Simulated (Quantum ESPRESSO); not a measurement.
# BP (F-43m): potentials for phonons, part 2 of 3

Wanted: the same phonon run on BP (F-43m) at several levels.

Quantum ESPRESSO 7.5; DFT LDA, scalar-relativistic, plane waves, PseudoDojo norm-conserving pseudopotentials.

So far. Step 2 (A first look): A gap of 1.3 eV opens on this mesh, so the crystal is taken as an insulator; the start stands at -5.5 GPa. Step 4 (Ground state): The cell stands at -0.044 GPa, close enough for phonons.

## Step 5: Linear response at Γ

At q = 0 one unit cell holds all displacements; symmetry groups them into irreducible representations that are solved one by one. The response to a field gives ε∞ and the Born charges, which polar modes need.

Input file ph.in:

```
phonons
 &inputph
    prefix='x',
    outdir='./tmp',
    fildyn='g.dyn',
    tr2_ph=1.0d-18,
    epsil=.true.,
 /
0.000000000000 0.000000000000 0.000000000000
```

Launch:

```console
$ OMP_NUM_THREADS=1 mpirun -n 4 ph.x -nk 4 -in ph.in > ph.out
```

Output:

```text
[banners, grids, parts of the stress and lines that vanish by symmetry left out]
[banner, memory and clock lines left out]
Program PHONON v.7.5

     ./tmp/x.save/

     IMPORTANT: XC functional enforced from input :
     Exchange-correlation= PW
                           (   1   4   0   0   0   0   0)
     Any further DFT definition will be discarded
     Please, verify this is what you really want

     G-vector sticks info

     Reading collected, re-writing distributed wavefunctions in ./tmp/

     Number and degeneracy of irreps per q-point
       N         xq(1)         xq(2)         xq(3)   N irreps
       1   0.000000000   0.000000000   0.000000000       2
        3   3

     Calculation of q =    0.0000000   0.0000000   0.0000000

     phonons

     bravais-lattice index     =            0
     lattice parameter (alat)  =       5.9960  a.u.
     unit-cell volume          =     152.4309 (a.u.)^3
     number of atoms/cell      =            2
     number of atomic types    =            2
     kinetic-energy cut-off    =      76.0000  Ry
     charge density cut-off    =     304.0000  Ry
     convergence threshold     =      1.0E-18
     beta                      =       0.7000
     number of iterations used =            4
     Exchange-correlation= PW
                           (   1   4   0   0   0   0   0)

     celldm(1)=    5.99601  celldm(2)=    0.00000  celldm(3)=    0.00000
     celldm(4)=    0.00000  celldm(5)=    0.00000  celldm(6)=    0.00000

     crystal axes: (cart. coord. in units of alat)
               a(1) = (  0.0000  0.7071  0.7071 )
               a(2) = (  0.7071  0.0000  0.7071 )
               a(3) = (  0.7071  0.7071  0.0000 )

     reciprocal axes: (cart. coord. in units 2 pi/alat)
               b(1) = ( -0.7071  0.7071  0.7071 )
               b(2) = (  0.7071 -0.7071  0.7071 )
               b(3) = (  0.7071  0.7071 -0.7071 )

     Atoms inside the unit cell:

     Cartesian axes

     site n.  atom      mass           positions (alat units)
        1  B      10.8100   tau(    1) = (    0.00000    0.00000    0.00000  )
        2  P      30.9738   tau(    2) = (    0.35355    0.35355    0.35355  )

     Computing dynamical matrix for
                    q = (   0.0000000   0.0000000   0.0000000 )

     25 Sym.Ops. (with q -> -q+G )

     G cutoff =  276.8466  (  13635 G-vectors)     FFT grid: ( 36, 36, 36)
     number of k points=    29
                       cart. coord. in units 2pi/alat
        k(    1) = (   0.0000000   0.0000000   0.0000000), wk =   0.0039062
        k(    2) = (   0.0883883   0.0883883  -0.0883883), wk =   0.0312500
        k(    3) = (   0.1767767   0.1767767  -0.1767767), wk =   0.0312500
        [... further k-points left out ...]

     PseudoPot. # 1 for B  read from file:
     ./pseudo/B.upf
     Pseudo is Norm-conserving + core correction, Zval =  3.0
     Using radial grid of 1498 points,  4 beta functions with:
                l(1) =   0
                l(2) =   0
                l(3) =   1
                l(4) =   1

     PseudoPot. # 2 for P  read from file:
     ./pseudo/P.upf
     Pseudo is Norm-conserving + core correction, Zval =  5.0
     Using radial grid of 1298 points,  6 beta functions with:
                l(1) =   0
                l(2) =   0
                l(3) =   1
                l(4) =   1
                l(5) =   2
                l(6) =   2

     Mode symmetry, T_d (-43m)  point group:

     Electric field:
     Dielectric constant
     Born effective charges as d Force / d E

     Atomic displacements:
     There are    2 irreducible representations

     Representation     1      3 modes -  To be done

     Representation     2      3 modes -  To be done

     Alpha used in Ewald sum =   2.8000

     Electric Fields Calculation

      iter #   1   av.it.:   6.8
      thresh= 1.000E-02 alpha_mix =  0.700 |ddv_scf|^2 =  1.165E-07

      iter #   2   av.it.:  11.5
      thresh= 3.413E-05 alpha_mix =  0.700 |ddv_scf|^2 =  2.155E-09

      iter #   3   av.it.:  11.7
      thresh= 4.642E-06 alpha_mix =  0.700 |ddv_scf|^2 =  4.943E-11

      iter #   4   av.it.:  11.8
      thresh= 7.031E-07 alpha_mix =  0.700 |ddv_scf|^2 =  2.397E-13

      iter #   5   av.it.:  11.2
      thresh= 4.896E-08 alpha_mix =  0.700 |ddv_scf|^2 =  1.184E-14

      iter #   6   av.it.:  11.3
      thresh= 1.088E-08 alpha_mix =  0.700 |ddv_scf|^2 =  4.797E-17

      iter #   7   av.it.:  11.5
      thresh= 6.926E-10 alpha_mix =  0.700 |ddv_scf|^2 =  1.060E-18

      iter #   8   av.it.:  11.6
      thresh= 1.030E-10 alpha_mix =  0.700 |ddv_scf|^2 =  3.017E-21

     End of electric fields calculation

          Dielectric constant in cartesian axis

          (       9.460632015      -0.000000000       0.000000000 )
          (      -0.000000000       9.460632015       0.000000000 )
          (       0.000000000      -0.000000000       9.460632015 )

          Effective charges (d Force / dE) in cartesian axis without acoustic sum rule applied (asr)

           atom    1  B     Mean Z*:       -0.67681
      Ex  (       -0.67681        0.00000       -0.00000 )
      Ey  (        0.00000       -0.67681        0.00000 )
      Ez  (       -0.00000        0.00000       -0.67681 )
           atom    2  P     Mean Z*:        0.60370
      Ex  (        0.60370        0.00000       -0.00000 )
      Ey  (        0.00000        0.60370        0.00000 )
      Ez  (       -0.00000        0.00000        0.60370 )

          Effective charges Sum: Mean:       -0.07311
             -0.07311        0.00000       -0.00000
              0.00000       -0.07311        0.00000
             -0.00000        0.00000       -0.07311

          Effective charges (d Force / dE) in cartesian axis with asr applied:
           atom    1  B     Mean Z*:       -0.64025
      E*x (       -0.64025        0.00000        0.00000 )
      E*y (        0.00000       -0.64025       -0.00000 )
      E*z (       -0.00000       -0.00000       -0.64025 )
           atom    2  P     Mean Z*:        0.64025
      E*x (        0.64025       -0.00000       -0.00000 )
      E*y (       -0.00000        0.64025        0.00000 )
      E*z (        0.00000        0.00000        0.64025 )

     Representation #   1 modes #   1   2   3

     Self-consistent Calculation

      iter #   1   av.it.:   6.7
      thresh= 1.000E-02 alpha_mix =  0.700 |ddv_scf|^2 =  4.142E-08

      iter #   2   av.it.:  11.8
      thresh= 2.035E-05 alpha_mix =  0.700 |ddv_scf|^2 =  9.455E-10

      iter #   3   av.it.:  11.7
      thresh= 3.075E-06 alpha_mix =  0.700 |ddv_scf|^2 =  6.052E-11

      iter #   4   av.it.:  11.5
      thresh= 7.779E-07 alpha_mix =  0.700 |ddv_scf|^2 =  1.535E-13

      iter #   5   av.it.:  11.6
      thresh= 3.917E-08 alpha_mix =  0.700 |ddv_scf|^2 =  5.681E-15

      iter #   6   av.it.:  12.0
      thresh= 7.537E-09 alpha_mix =  0.700 |ddv_scf|^2 =  1.393E-17

      iter #   7   av.it.:  11.9
      thresh= 3.732E-10 alpha_mix =  0.700 |ddv_scf|^2 =  5.841E-19

     End of self-consistent calculation

     Convergence has been achieved

     Representation #   2 modes #   4   5   6

     Self-consistent Calculation

      iter #   1   av.it.:   6.9
      thresh= 1.000E-02 alpha_mix =  0.700 |ddv_scf|^2 =  4.175E-08

      iter #   2   av.it.:  12.0
      thresh= 2.043E-05 alpha_mix =  0.700 |ddv_scf|^2 =  1.656E-10

      iter #   3   av.it.:  11.8
      thresh= 1.287E-06 alpha_mix =  0.700 |ddv_scf|^2 =  1.003E-11

      iter #   4   av.it.:  12.0
      thresh= 3.167E-07 alpha_mix =  0.700 |ddv_scf|^2 =  6.929E-14

      iter #   5   av.it.:  12.0
      thresh= 2.632E-08 alpha_mix =  0.700 |ddv_scf|^2 =  1.674E-15

      iter #   6   av.it.:  12.1
      thresh= 4.091E-09 alpha_mix =  0.700 |ddv_scf|^2 =  7.074E-18

      iter #   7   av.it.:  11.7
      thresh= 2.660E-10 alpha_mix =  0.700 |ddv_scf|^2 =  2.755E-19

     End of self-consistent calculation

     Convergence has been achieved

     Number of q in the star =    1
     List of q in the star:
          1   0.000000000   0.000000000   0.000000000

          Dielectric constant in cartesian axis

          (       9.460632015      -0.000000000       0.000000000 )
          (      -0.000000000       9.460632015       0.000000000 )
          (       0.000000000      -0.000000000       9.460632015 )

          Effective charges (d Force / dE) in cartesian axis without acoustic sum rule applied (asr)

           atom    1  B     Mean Z*:       -0.67681
      Ex  (       -0.67681        0.00000       -0.00000 )
      Ey  (        0.00000       -0.67681        0.00000 )
      Ez  (       -0.00000        0.00000       -0.67681 )
           atom    2  P     Mean Z*:        0.60370
      Ex  (        0.60370        0.00000       -0.00000 )
      Ey  (        0.00000        0.60370        0.00000 )
      Ez  (       -0.00000        0.00000        0.60370 )

          Effective charges Sum: Mean:       -0.07311
             -0.07311        0.00000       -0.00000
              0.00000       -0.07311        0.00000
             -0.00000        0.00000       -0.07311

          Effective charges (d Force / dE) in cartesian axis with asr applied:
           atom    1  B     Mean Z*:       -0.64025
      E*x (       -0.64025        0.00000        0.00000 )
      E*y (        0.00000       -0.64025       -0.00000 )
      E*z (       -0.00000       -0.00000       -0.64025 )
           atom    2  P     Mean Z*:        0.64025
      E*x (        0.64025       -0.00000       -0.00000 )
      E*y (       -0.00000        0.64025        0.00000 )
      E*z (        0.00000        0.00000        0.64025 )

     Diagonalizing the dynamical matrix

     q = (    0.000000000   0.000000000   0.000000000 )

 **************************************************************************
     freq (    1) =      -0.013589 [THz] =      -0.453295 [cm-1]
     freq (    2) =      -0.013589 [THz] =      -0.453295 [cm-1]
     freq (    3) =      -0.013589 [THz] =      -0.453295 [cm-1]
     freq (    4) =      24.625470 [THz] =     821.417258 [cm-1]
     freq (    5) =      24.625470 [THz] =     821.417258 [cm-1]
     freq (    6) =      24.625470 [THz] =     821.417258 [cm-1]
 **************************************************************************

     Mode symmetry, T_d (-43m)  point group:

     freq (   1-   3) =         -0.5  [cm-1]   --> T_2  G_15 P_4   I+R
     freq (   4-   6) =        821.4  [cm-1]   --> T_2  G_15 P_4   I+R
```

It took 30 s on 4 MPI ranks of Arm Neoverse V1, shared host; 2 min of CPU time.

Read from the output:

| Quantity | Value |
| --- | --- |
| miss of the charge sum rule | 0.07311 e |
| largest acoustic frequency at the zone centre before the sum rule | -0.45 cm⁻¹ |
| highest optical zone-centre mode (no LO-TO term) | 821.4 cm⁻¹ |
| lowest optical zone-centre mode | 821.4 cm⁻¹ |
| mean high-frequency dielectric constant | 9.461 |
| largest Born charge in size (third of the trace) | 0.6768 e |

Born charge (rows field, columns displacement), before the sum rule (e), principal values of the symmetric part by kind of site:

| atom | atoms with these values | low | middle | high | mean |
| --- | --- | --- | --- | --- | --- |
| B1 | 1 | -0.6768 | -0.6768 | -0.6768 | -0.6768 |
| P2 | 1 | 0.6037 | 0.6037 | 0.6037 | 0.6037 |

In full for P2:

```
0.6037 0.0000 0.0000
0.0000 0.6037 0.0000
0.0000 0.0000 0.6037
```

High-frequency dielectric tensor:

```
9.46 0.00 0.00
0.00 9.46 0.00
0.00 0.00 9.46
```

The acoustic modes at Γ come out as far as 0.5 cm⁻¹ from zero, where they should vanish, a small numerical error; the Born charges miss their sum rule by 0.073 e, too much: mesh or cutoff is short for the field response.

## Step 6: Zone-centre analysis

A rigid shift of the crystal must cost nothing, but grids and finite bases break this; the acoustic sum rule is imposed before the matrix is diagonalised again. With Born charges the intensities follow, and the static dielectric tensor.

Input file dynmat.in:

```
 &input
    fildyn='g.dyn',
    asr='simple',
    fileig='dynmat.eig',
    lperm=.true.,
 /
```

Launch:

```console
$ dynmat.x -in dynmat.in > dynmat.out
```

Output:

```text
[banner, memory and clock lines left out]
Program DYNMAT v.7.5

     Reading Dynamical Matrix from file g.dyn
     ...Force constants read
     ...epsilon and Z* read
     A direction for q was not specified:TO-LO splitting will be absent

     Polarizability (A^3 units)
     multiply by 0.261766 for Clausius-Mossotti correction
        15.207905   -0.000000    0.000000
        -0.000000   15.207905   -0.000000
         0.000000    0.000000   15.207905

     IR activities are in (D/A)^2/amu units

# mode   [cm-1]    [THz]      IR
    1     -0.00   -0.0000    0.0000
    2      0.00    0.0000    0.0000
    3      0.00    0.0000    0.0000
    4    821.42   24.6255    1.1802
    5    821.42   24.6255    1.1802
    6    821.42   24.6255    1.1802

Electronic dielectric permittivity tensor (relative, adimensional)
         9.460632   -0.000000    0.000000
        -0.000000    9.460632   -0.000000
         0.000000    0.000000    9.460632

 ... with zone-center polar mode contributions
         9.625793    0.000000    0.000000
         0.000000    9.625793    0.000000
         0.000000    0.000000    9.625793
```

Wall time 0.45 s (1 thread).

Read from the output:

```yaml
mean_static_dielectric_constant: 9.626
```

Unit eigenvectors of the mass-weighted matrix after the sum rule; no LO-TO term. Modes at Γ, with each element's share of the kinetic energy:

| mode | frequency (cm⁻¹) | symmetry | B % | P % |
| --- | --- | --- | --- | --- |
| 1 | 0.0 | acoustic | 26 | 74 |
| 2 | 0.0 | acoustic | 26 | 74 |
| 3 | 0.0 | acoustic | 26 | 74 |
| 4 | 821.4 | T2 | 74 | 26 |
| 5 | 821.4 | T2 | 74 | 26 |
| 6 | 821.4 | T2 | 74 | 26 |

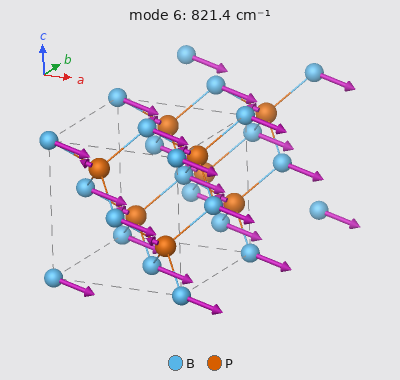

Displacement patterns of mode 6 at Γ; arrows are exaggerated. Bonds to atoms that aren't drawn are left out. 1×2×1 conventional cells are drawn. Some periodic images of atoms are drawn too.

Degenerate modes summed, no LO-TO term. Lines of the infrared spectrum (strongest = 100):

| position (cm⁻¹) | lines merged | label | IR intensity, relative |
| --- | --- | --- | --- |
| 821 | 3 | T2 | 100 |

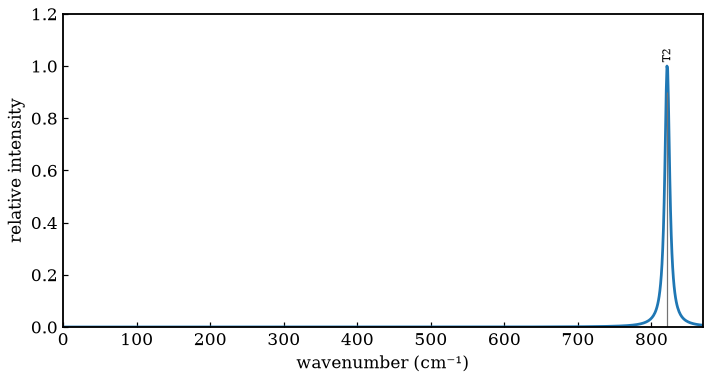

The infrared spectrum, broadened with Lorentzians of width 8 cm⁻¹; bars mark the lines.

Static dielectric tensor (ions relaxed, fixed cell):

```
9.63 0.00 0.00
0.00 9.63 0.00
0.00 0.00 9.63
```

The rule moves no optical mode by more than 0.1 cm⁻¹.

## Step 7: Modes along a direction of q (1 0 0)

A longitudinal polar mode sets up a macroscopic field that stiffens it; the term hangs on the direction from which q goes to zero.

Input file dynmat.in:

```
 &input
    fildyn='g.dyn',
    asr='simple',
    fileig='dynmat.eig',
    q(1)=1.0,
    q(2)=0.0,
    q(3)=0.0,
 /
```

Launch:

```console
$ dynmat.x -in dynmat.in > dynmat.out
```

Output:

```text
[banner, memory and clock lines left out]
Program DYNMAT v.7.5

     Reading Dynamical Matrix from file g.dyn
     ...Force constants read
     ...epsilon and Z* read

     Polarizability (A^3 units)
     multiply by 0.261766 for Clausius-Mossotti correction
        15.207905   -0.000000    0.000000
        -0.000000   15.207905   -0.000000
         0.000000    0.000000   15.207905

     IR activities are in (D/A)^2/amu units

# mode   [cm-1]    [THz]      IR
    1      0.00    0.0000    0.0000
    2      0.00    0.0000    0.0000
    3      0.00    0.0000    0.0000
    4    821.42   24.6255    1.1802
    5    821.42   24.6255    1.1802
    6    828.56   24.8395    1.1802
```

Elapsed: 0.45 s, on 1 thread.

This step gave:

```
highest mode moved by the LO-TO term : 828.6 cm⁻¹
```

Zone-centre frequencies as printed; negative means imaginary. Modes:

| mode | frequency (cm⁻¹) |
| --- | --- |
| 1 | 0 |
| 2 | 0 |
| 3 | 0 |
| 4 | 821.4 |
| 5 | 821.4 |
| 6 | 828.6 |

The field moves one mode, from 821 to 829 cm⁻¹; the others stay.

## Step 8: Relaxing the cell and atoms, LDA, GBRV ultrasoft

Each level has its own equilibrium cell, and frequencies belong to that cell.

The potential files change with the level, under the same file names as before.

This step: DFT LDA, scalar-relativistic, plane waves, GBRV ultrasoft pseudopotentials (Quantum ESPRESSO 7.5).

Input file relax.in:

```
 &control
    calculation='vc-relax',
    prefix='x',
    outdir='./tmp',
    pseudo_dir='./pseudo',
    tprnfor=.true.,
    tstress=.true.,
    forc_conv_thr=2.0d-05,
    etot_conv_thr=1.0d-07,
    nstep=40,
 /
 &system
    ibrav=0,
    nat=2,
    ntyp=2,
    ecutwfc=48,
    ecutrho=288.0,
    occupations='fixed',
    nbnd=6,
 /
 &electrons
    conv_thr=1.0d-11,
    mixing_beta=0.7,
    electron_maxstep=100,
 /
 &ions
 /
 &cell
    press_conv_thr=0.2,
 /
ATOMIC_SPECIES
 B      10.8100  B.upf
 P      30.9738  P.upf
CELL_PARAMETERS angstrom
     0.000000000    2.243617474    2.243617474
     2.243617474    0.000000000    2.243617474
     2.243617474    2.243617474    0.000000000
ATOMIC_POSITIONS crystal
 B      0.000000000   0.000000000   0.000000000
 P      0.250000000   0.250000000   0.250000000
K_POINTS automatic
 10 10 10 0 0 0
```

Launch:

```console
$ OMP_NUM_THREADS=1 mpirun -n 4 pw.x -nk 4 -in relax.in > relax.out
```

Output:

```text
[banners, grids, parts of the stress and lines that vanish by symmetry left out]
[banner, memory and clock lines left out]
Program PWSCF v.7.5

[...]
kinetic-energy cutoff     =      48.0000  Ry
     charge density cutoff     =     288.0000  Ry
     scf convergence threshold =      1.0E-11
[...]
energy convergence thresh.=      1.0E-07
     force convergence thresh. =      2.0E-05
     press convergence thresh. =      2.0E-01
     Exchange-correlation=  SLA  PZ   NOGX NOGC
                           (   1   1   0   0   0   0   0)
[...]
24 Sym. Ops. (no inversion) found
[...]
number of k points=    47
[...]
End of self-consistent calculation
[...]
highest occupied, lowest unoccupied level (ev):     9.4748   10.6206
!    total energy              =     -22.01044622 Ry
[...]
convergence has been achieved in  15 iterations
[...]
charge density cutoff     =     288.0000  Ry
     scf convergence threshold =      1.0E-13
[...]
press convergence thresh. =      2.0E-01
     Exchange-correlation=  SLA  PZ   NOGX NOGC
                           (   1   1   0   0   0   0   0)
[...]
24 Sym. Ops. (no inversion) found
[...]
number of k points=    47
[...]
c_bands:  1 eigenvalues not converged
[...]
End of self-consistent calculation
[...]
highest occupied, lowest unoccupied level (ev):     9.4201   10.5707
!    total energy              =     -22.01046205 Ry
[...]
convergence has been achieved in  13 iterations
[...]
atom    1 type  1   force =     0.00000000    0.00000000    0.00000000
     atom    2 type  2   force =     0.00000000    0.00000000    0.00000000
     Total force =     0.000000     Total SCF correction =     0.000000
[...]
total   stress  (Ry/bohr**3)                   (kbar)     P=       -0.01
[...]
XML data file, charge density, pseudopotentials, collected wavefunctions
```

Elapsed: 9.7 s, on 4 MPI ranks; 38 s of CPU time.

Relaxation path:

| step | energy less that of the first step (eV) | largest force (eV/Å) | pressure (GPa) | volume (Å³) |
| --- | --- | --- | --- | --- |
| 1 | 0.0000 | 0.0000 | 0.70 | 22.59 |
| 2 | -0.0002 | 0.0000 | 0.07 | 22.67 |
| 3 | -0.0002 | 0.0000 | 0.00 | 22.68 |
| 4 | -0.0002 | 0.0000 | 0.00 | 22.68 |
| 5 | -0.0002 | 0.0000 | 0.00 | 22.68 |

| conventional cell, symmetrised | before | after | change |
| --- | --- | --- | --- |
| a (Å) | 4.487 | 4.493 | +0.1 % |
| b (Å) | 4.487 | 4.493 | +0.1 % |
| c (Å) | 4.487 | 4.493 | +0.1 % |
| volume (Å³/atom) | 11.29 | 11.34 | +0.4 % |

The relaxed structure:

```
B P
1.0
     0.00000    2.24658    2.24658
     2.24658    0.00000    2.24658
     2.24658    2.24658    0.00000
B P
1 1
Direct
  0.00000 0.00000 0.00000
  0.25000 0.25000 0.25000
```

Read from the output:

```
volume per atom   : 11.34 Å³
pressure          : -0.001 GPa
gap on the k-mesh : 1.151 eV
```

The volume changes by +0.4 % from the cell with which this run began.

(Part 2 of 3 ends here.)

[Host names and launcher messages were left out of these logs when they were recorded.]

[Logs are printed without paths, hosts, clocks, repeated set-up lines and the standing remarks that a program may print on its own settings, such as how far it seeks lower states.]

[Hosts, paths, dates, database ids (printed as entryN), source tags and the programs' standing remarks are cut or masked in the printed files.]
